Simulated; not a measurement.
# The hydrogen interstitial H_i (8-fold void) in SiO2 (P3_221) at charge −1, part 2 of 2

Wanted: the geometry of H_i (8-fold void) at charge −1 in SiO2 (P3_221), and the states that it brings. We take a cell of 72 host atoms with 1 H put in.

Plane-wave PAW DFT, PBEsol and r2SCAN; relaxation and single points of a defect supercell at fixed charge in a uniform background.

So far: Starting point; Relaxation, PBEsol.

## Step 2: Relaxation, PBEsol (continued)

Level of this step: plane-wave PAW DFT, PBEsol; relaxation of all atoms of a defect supercell at fixed charge in a uniform background.

The steps of the relaxation:

```csv
step,energy less that of the first step (eV),largest force component (eV/Å)
1,0.0000,4.5533
2,-2.2151,3.0991
3,-4.1848,1.8795
4,-4.9003,0.5038
5,-4.9426,0.3847
6,-5.1780,1.0487
7,-5.4077,0.7998
8,-5.4822,0.9795
9,-5.6516,0.3876
10,-5.6722,0.2380
11,-5.6836,0.1327
12,-5.6865,0.0263
13,-5.6868,0.0110
```

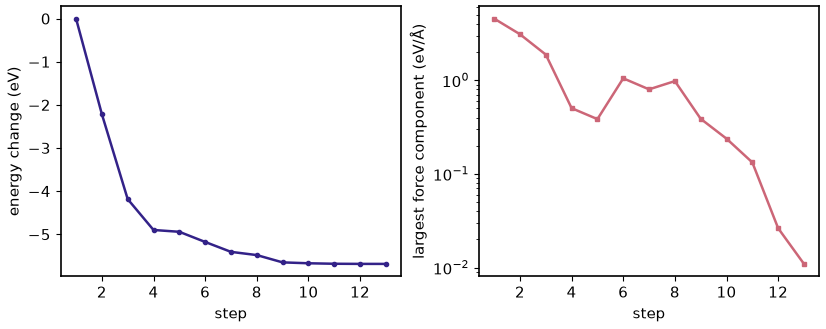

Energy and largest force along the relaxation.

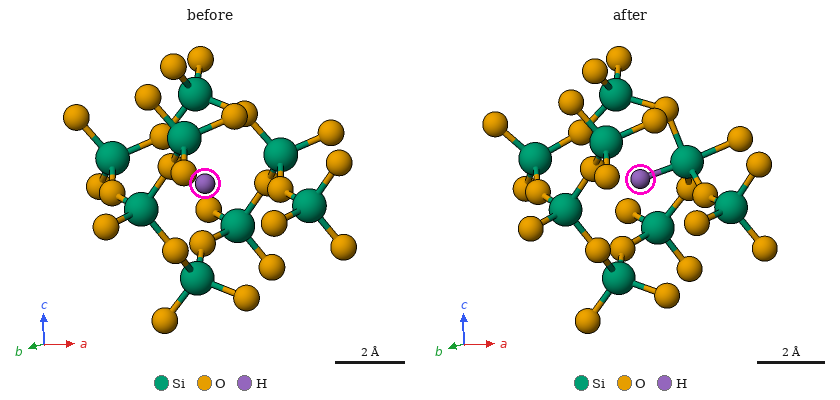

Before and after: the atoms that start within 5 Å of the centre. H73, which moves most, is ringed if it is among them.

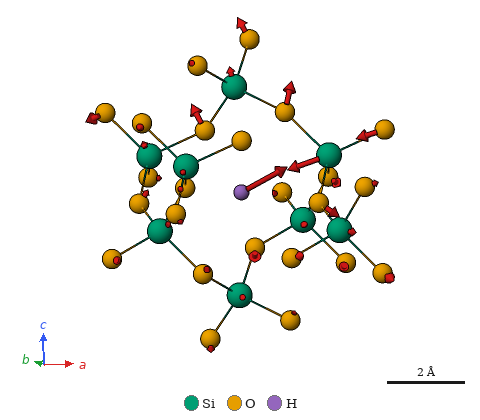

Displacements in the relaxation from the typed sites near the centre, exaggerated, the mean shift taken out; the longest in the cell stands for 0.59 Å.

The atoms that moved most (Å, from the sites as typed, ahead of the random displacement, the mean shift of all atoms taken out):

```csv
atom,dx,dy,dz,length
H73,0.393,0.365,0.240,0.587
Si11,-0.386,-0.059,-0.130,0.411
O15,0.028,0.130,0.273,0.303
O17,-0.259,-0.031,-0.079,0.273
O53,-0.134,0.045,0.233,0.272
Si46,-0.230,0.051,-0.125,0.267
O51,-0.193,0.055,-0.078,0.215
O4,-0.058,0.153,-0.130,0.209
```

The largest force component ends at 0.0110 eV/Å, within the tolerance of 0.02 eV/Å. The energy fell by 5.69 eV, counted from the randomly displaced start.

Neighbours of H73 at the end:

```csv
atom,distance (Å)
Si11,1.534
O7,2.217
O15,2.252
O5,2.340
O4,2.499
O53,2.506
Si10,2.707
Si21,2.774
O59,2.810
O45,2.834
```

Among the atoms that came to bonding distance: Si11–H73 1.53 Å (from 2.48).

## Step 3: Single point on the relaxed structure

Defect states can disperse in a cell of this size, so the energy is taken again at a 2×2×2 shifted mesh, on the relaxed structure. This run also reports how far each state near the gap is spread.

The sampling is now a 2×2×2 shifted mesh.

qm1.point/input.yaml reads:

```yaml
crystal:
  checkpoint: "../qm1.relax.run"
  host: checkpoint
total_charge: -1
basis:
  ecutwfc: 420
  xc_grid: 2
hamiltonian:
  xc: pbesol
kpoints:
  mp_grid: { grid: [2, 2, 2], shift: [0.5, 0.5, 0.5] }
scf:
  occupations: { method: fermi_dirac, width: 0.01 }
  max_iter: 80
output:
  forces: true
  eigenvalues: true
  charged_corrections:
    epsilon: [2.49, 2.49, 2.52]
    static_epsilon: [4.62, 4.62, 4.85]
    defect_position: [1.0, 0.173757, 0.416667]
  eigenstates: { localisation: true }
  populations: true
  band_densities: [{ bands: [v1, v1] }, { bands: [c1, c1] }]
  write_density: true
  write_potential: true
  volumetric_format: npy
checkpoint:
  read: "../qm1.relax.run"
  write: "../qm1.point.run"
  compress: false
  write_wavefunctions: false
  write_every: 100000
```

Run with:

```
$ dft run input.yaml --threads 8 --pin off --max-ram 22609MiB --backend cpu --events-out ev --progress --plain --runs-dir out
```

Numbers of over 12 decimals in the logs are rounded to 6 here.

The program printed:

```text
[...]
crystal.checkpoint: the structure is that of <dir>, a `relax` run, at its step 13: its result, under pbesol at a charge of -1 e; 73 atoms read, 0 with a starting moment; crystal.structure_sha256 for this input is
[...]
Crystal: 73 atoms, lattice volume = 922.944 Å³
Basis set: ecut = 420 eV, 18049 PW (Γ), exchange–correlation on 144×144×150 points (8 copies of the dense FFT grid, shifted against one another)
Bands: 266, of which v1, the nominal top of the filled ones, is band 193 counted from 1 (192 counted from 0)
Symmetry: 1 space group operations
[...]
k-points: 4 of 8 (time reversal used)
[...]
Stability of the state it starts from, as read at its close in the unpolarized treatment: not read negative (Ritz values of 1 − χ₀K, real part plus size of imaginary part, from 1.1 to 1.2, by its mixing steps under no symmetry)
[...]
iter 1 solved again at ethr=3.09e-7 eV; its pass at ethr=3.10e-3 eV (dr2=1.19e-3 eV) is discarded
[...]
SCF iter   5: F=-41926.574996 eV  HF=-41926.574996 eV  |F-HF|=1.93e-8  |Δ(HF+E_count)|=   1.19e-7  Δρ=2.55e-6  dr2=4.83e-8  ethr=2.59e-11  ⟨swp⟩=11.8  Hψ=7026  notcnv=0
SCF 1 converged in 5 iterations: F = -41926.574996 eV  dr2 = 4.83e-8
[...]
SCF converged after 5 iterations
Free energy (F): -41926.574996 eV
[...]
Internal energy: -41926.574996 eV  (E = F + TS)
E sigma→0 (E₀):  -41926.574996 eV
Fermi energy:    6.459416 eV
[...]
--- Forces (eV/Å), atoms counted from 1 ---
  atom   1  Si    -0.00407718    -0.00156737    -0.00031671
  atom   2  Si    -0.00003622    -0.00168515     0.00137799
  [... 1 atom left out ...]
  atom   4  O     -0.00960824     0.00452752    -0.00151863
  [... 2 atoms left out ...]
  atom   7  O     -0.01165845     0.00436060     0.01368929
  [... 3 atoms left out ...]
  atom  11  Si     0.02259777     0.00031128    -0.00113661
  [... 3 atoms left out ...]
  atom  15  O     -0.00018181    -0.00022137    -0.01145919
  [... 23 atoms left out ...]
  atom  39  Si    -0.00131757     0.00132180    -0.00287510
  [... 3 atoms left out ...]
  atom  43  O      0.00227275     0.00039993     0.00509617
  [... 1 atom left out ...]
  atom  45  O      0.00591113    -0.00024863    -0.00000968
  [... 7 atoms left out ...]
  atom  53  O      0.01106020     0.00022532    -0.00384770
  [... 5 atoms left out ...]
  atom  59  O      0.00038871     0.00684779    -0.00236952
  [... 13 atoms left out ...]
  atom  73  H     -0.00250458    -0.00355793    -0.01210190
  max |Σ_I F_I| component: 5.40e-5 eV/Å
[...]
F Makov-Payne    = n/a  (the rows are of the electrons' constant alone; dft place-levels tells what screens the charge)
[...]
--- Band table (eV) ---
[...]
[... further k-points left out ...]
--- Löwdin populations: 73 sites ---
  site symbol       q [e]
     0     Si      2.2391
     1     Si      2.2404
  [... 1 atom left out ...]
     3      O      6.7713
  [... 2 atoms left out ...]
     6      O      6.7843
  [... 3 atoms left out ...]
    10     Si      2.5190
  [... 3 atoms left out ...]
    14      O      6.7761
  [... 23 atoms left out ...]
    38     Si      2.2398
  [... 3 atoms left out ...]
    42      O      6.7783
  [... 1 atom left out ...]
    44      O      6.7750
  [... 7 atoms left out ...]
    52      O      6.7727
  [... 5 atoms left out ...]
    58      O      6.7738
  [... 13 atoms left out ...]
    72      H      1.2558
  spilling = 0.013734 (of n_electrons = 386.000000)
--- Band densities, each state counted as filled ---
  window                                       electrons  max residual (eV)  cut levels
  bands: [v1, v1]                               2.000000             2.5e-9           0
  bands: [c1, c1]                               2.000000             2.4e-4           0
```

Wall time 42 s (8 threads of Arm Neoverse V2, shared host); peak memory 4.4 GiB; 5.4 min of CPU time.

In the SCF lines HF is the Harris–Foulkes energy and dr2 the Hartree energy of the density residual, in eV; the loop may stop once dr2 is under the threshold and the program's other checks hold. Hψ counts applications of the Hamiltonian.

Under PBEsol at a 2×2×2 shifted mesh the largest force component on this structure is 0.02 eV/Å.

From eigenstates.tsv, first k-point; energies on the run's zero. The participation number counts the atoms that a state is spread over, of 73; bands count from 0.

```csv
spin,band,energy (eV),occupation,participation,largest share on,share
both,187,2.171,2.00,37.5,O54,0.07
both,188,2.217,2.00,21.9,O51,0.13
both,189,2.501,2.00,6.4,O5,0.32
both,190,2.731,2.00,3.5,O17,0.51
both,191,3.066,2.00,3.1,O17,0.53
both,192,4.463,2.00,3.6,H73,0.48
both,193,8.834,0.00,63.8,O60,0.03
both,194,9.463,0.00,54.7,O32,0.03
both,195,9.539,0.00,53.0,O14,0.04
both,196,9.738,0.00,53.8,O70,0.04
both,197,10.141,0.00,54.5,O51,0.03
```

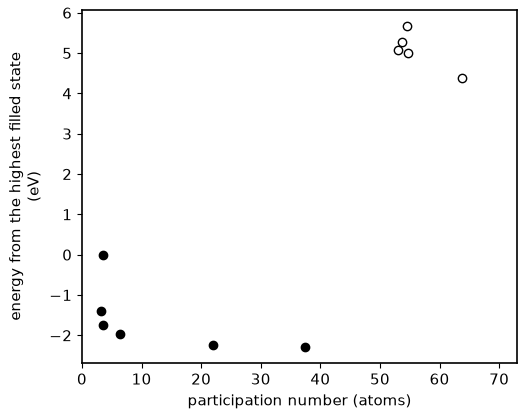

States next to the filling edge at the first k-point: energy against spread. Filled marks are occupied, open marks empty.

Under PBEsol at the first k-point of a 2×2×2 shifted mesh, the highest filled state is spread over 4 of 73 atoms, and the lowest empty one, 4.37 eV above it, is spread over 64 of 73 atoms.

Löwdin populations of the atoms near the centre, and their excess over far atoms of the same element, which can also hold differences between inequivalent host sites (the log counts sites from 0):

```csv
atom,distance from the centre (Å),electrons,excess
H73,0.59,1.256,-
Si11,2.07,2.519,0.276
O59,2.33,6.774,-0.004
O45,2.34,6.775,-0.003
Si39,2.42,2.240,-0.004
O7,2.45,6.784,0.007
O4,2.49,6.771,-0.006
O53,2.54,6.773,-0.005
```

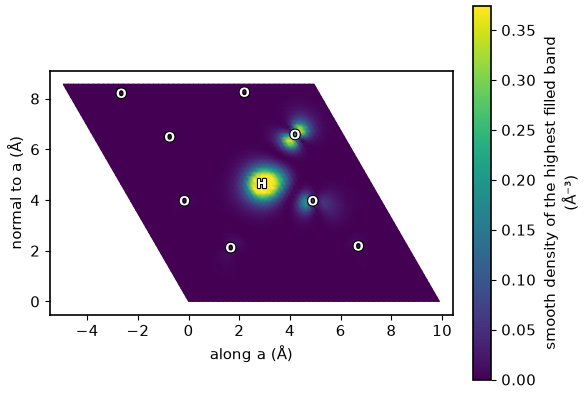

Smooth density of the highest filled band in the ab plane at fractional z = 0.417, through the centre, with atoms of O and H within 0.45 Å of it.

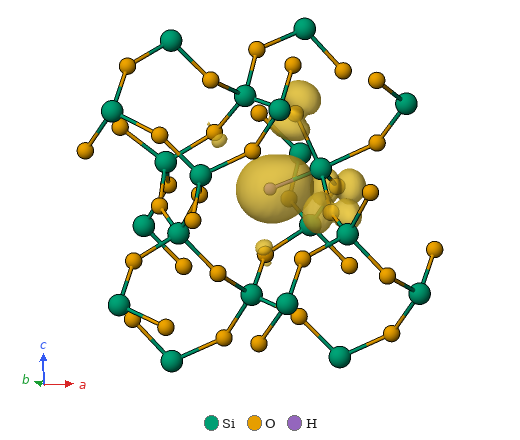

Surface of smooth density of the highest filled band = 0.053 Å⁻³, which holds about 70 % of the integral of its size. Atoms within 5.5 Å of the centre are drawn.

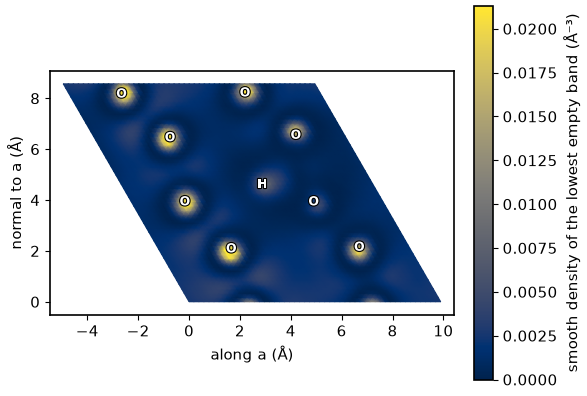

Smooth density of the lowest empty band in the ab plane at fractional z = 0.417, through the centre, with atoms of O and H within 0.45 Å of it.

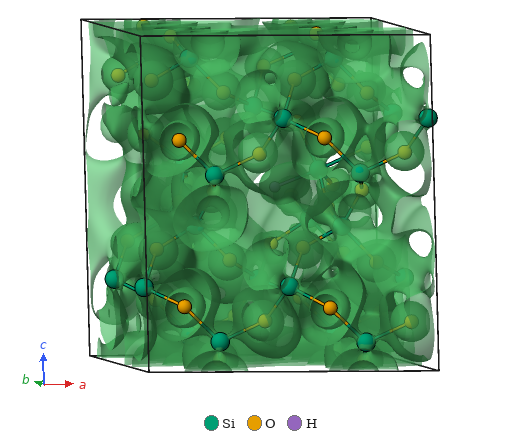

Surface of smooth density of the lowest empty band = 0.002 Å⁻³, which holds about 70 % of the integral of its size.

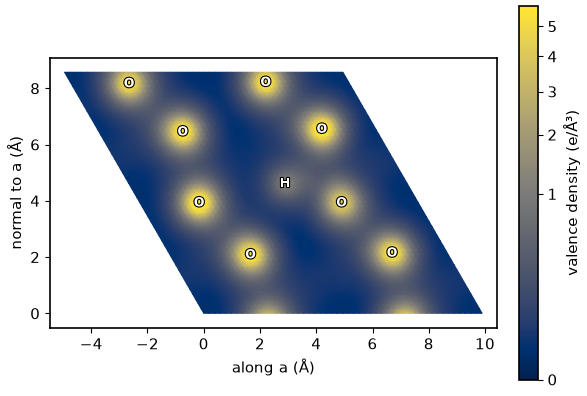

Valence density in the ab plane at fractional z = 0.417, through the centre, with atoms of O and H within 0.45 Å of it. It is the smooth field of the valence electrons, not physical close to the nuclei. The colour scale is stretched toward low values.

## Step 4: Single point on the relaxed structure, r2SCAN

r2SCAN on the same structure is run to see how far the result rests on the functional, though not on the errors that semilocal functionals share; the sampling changes too, to one point at (¼, ¼, ¼), so differences hold both changes. This run also reports how far each state near the gap is spread.

The sampling is now one point at (¼, ¼, ¼).

qm1.r2scan/input.yaml, as its differences from qm1.point/input.yaml of step 3:

```diff
@@ -5,8 +5,8 @@
 basis:
-  ecutwfc: 420
+  ecutwfc: 500
   xc_grid: 2
 hamiltonian:
-  xc: pbesol
+  xc: r2scan
 kpoints:
-  mp_grid: { grid: [2, 2, 2], shift: [0.5, 0.5, 0.5] }
+  mp_grid: { grid: [1, 1, 1], shift: [0.25, 0.25, 0.25] }
 scf:
@@ -27,5 +27,5 @@
   volumetric_format: npy
+  elf: true
 checkpoint:
-  read: "../qm1.relax.run"
-  write: "../qm1.point.run"
+  write: "../qm1.r2scan.run"
   compress: false
```

The program printed:

```text
[...]
Crystal: 73 atoms, lattice volume = 922.944 Å³
Basis set: ecut = 500 eV, 23415 PW (Γ), exchange–correlation on 150×150×160 points (8 copies of the dense FFT grid, shifted against one another)
Bands: 266, of which v1, the nominal top of the filled ones, is band 193 counted from 1 (192 counted from 0)
Symmetry: 1 space group operations
[...]
k-points: 1
[...]
SCF iter   1: F=—  HF=-42728.238843 eV  |F-HF|=—  |Δ(HF+E_count)|=         —  Δρ=6.67e-3  dr2=4.59e-1  dr2_τ=5.87e0  ethr=1.77e-3  ⟨swp⟩=6.0  Hψ=1193  notcnv=0  defer=35
[...]
SCF iter   9: F=-42730.208208 eV  HF=-42730.208208 eV  |F-HF|=4.05e-9  |Δ(HF+E_count)|=   9.40e-9  Δρ=1.75e-6  dr2=2.73e-8  dr2_τ=3.22e-9  ethr=2.59e-11  ⟨swp⟩=20.0  Hψ=2439  notcnv=0
SCF 1 converged in 9 iterations: F = -42730.208208 eV  dr2 = 2.73e-8
[...]
SCF converged after 9 iterations
Free energy (F): -42730.208208 eV
[...]
atom  73  H      0.23956872     0.05489909     0.09018232
  max |Σ_I F_I| component: 2.76e-3 eV/Å
[...]
--- Band table (eV) ---
[...]
--- Löwdin populations: 73 sites ---
  site symbol       q [e]
     0     Si      2.1454
     1     Si      2.1476
  [... 1 atom left out ...]
     3      O      6.8193
[...]
6      O      6.8322
[...]
10     Si      2.4183
[...]
14      O      6.8236
[...]
38     Si      2.1450
  [... 3 atoms left out ...]
    42      O      6.8265
  [... 1 atom left out ...]
    44      O      6.8233
  [... 7 atoms left out ...]
    52      O      6.8208
  [... 5 atoms left out ...]
    58      O      6.8221
  [... 13 atoms left out ...]
    72      H      1.2846
  spilling = 0.013515 (of n_electrons = 386.000000)
--- Band densities, each state counted as filled ---
  window                                       electrons  max residual (eV)  cut levels
  bands: [v1, v1]                               2.000000             2.5e-9           0
  bands: [c1, c1]                               2.000000             1.6e-4           0
[key lines of the parts left out:]
Fermi energy:    6.702854 eV
```

The job ended after 20 s (8 threads; peak memory 2.2 GiB).

Under r2SCAN at one point at (¼, ¼, ¼) the largest force component on this structure is 0.25 eV/Å, so it isn't at rest in these settings.

Under r2SCAN at one point at (¼, ¼, ¼), the highest filled state is spread over 3 of 73 atoms, and the lowest empty one, 5.08 eV above it, is spread over 63 of 73 atoms.

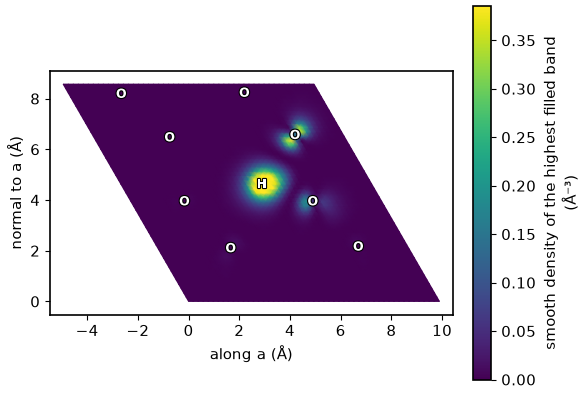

Smooth density of the highest filled band in the ab plane at fractional z = 0.417, through the centre, with atoms of O and H within 0.45 Å of it.

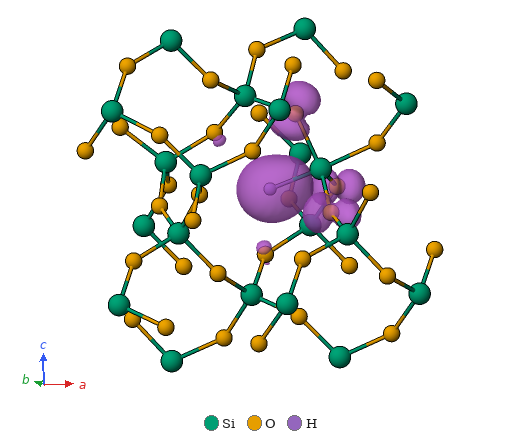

Surface of smooth density of the highest filled band = 0.057 Å⁻³, which holds about 70 % of the integral of its size. Atoms within 5.5 Å of the centre are drawn.

## Step 5: Summary of results

| Property | Result |
| --- | --- |
| charge | −1 |
| total moment | none, the run has no spin polarisation |
| energy gained in the first finished relaxation of this state as set up | 5.69 eV, from the start as set up |
| largest displacement from the places given at the start (PBEsol) | 0.59 Å |
| neighbours of H73 (PBEsol) | Si 1.53, O 2.22, O 2.25, O 2.34, O 2.50, O 2.51 Å |
| highest filled state at the first k-point (PBEsol, 2×2×2 shifted mesh) | spread over 4 of 73 atoms |
| lowest empty state at the first k-point (PBEsol, 2×2×2 shifted mesh) | 4.37 eV above it, spread over 64 of 73 atoms |
| highest filled state at the first k-point (r2SCAN, one point at (¼, ¼, ¼)) | spread over 3 of 73 atoms |
| lowest empty state at the first k-point (r2SCAN, one point at (¼, ¼, ¼)) | 5.08 eV above it, spread over 63 of 73 atoms |

In words: At charge −1 the cell relaxes by 5.69 eV from its start (a figure that depends in part on that start) in its first finished relaxation; after the last one (PBEsol) atoms stand up to 0.59 Å from the places given at the start; at the first k-point (PBEsol, 2×2×2 shifted mesh) the highest filled state is spread over 4 of 73 atoms and the lowest empty one lies 4.37 eV above it. The energy fell by 5.687 eV from the randomly displaced start; against the sites as typed, H73 ends farthest off, by 0.59 Å, once the mean shift is taken out. What this leaves open (PBEsol results): PBEsol makes the gap too small and tends to spread out bound carriers.

[Logs are printed without paths, hosts, clocks, repeated set-up lines and the standing remarks that a program may print on its own settings, such as how far it seeks lower states.]

[Hosts, paths, dates, database ids (printed as entryN), source tags and the programs' standing remarks are cut or masked in the printed files.]

[A defect's name tells the site on which it was built; relaxed atoms can leave that site.]

[For some hosts the program warned that the k-mesh of the response run may be too coarse for force constants and the static dielectric constant; such warnings are not shown here.]
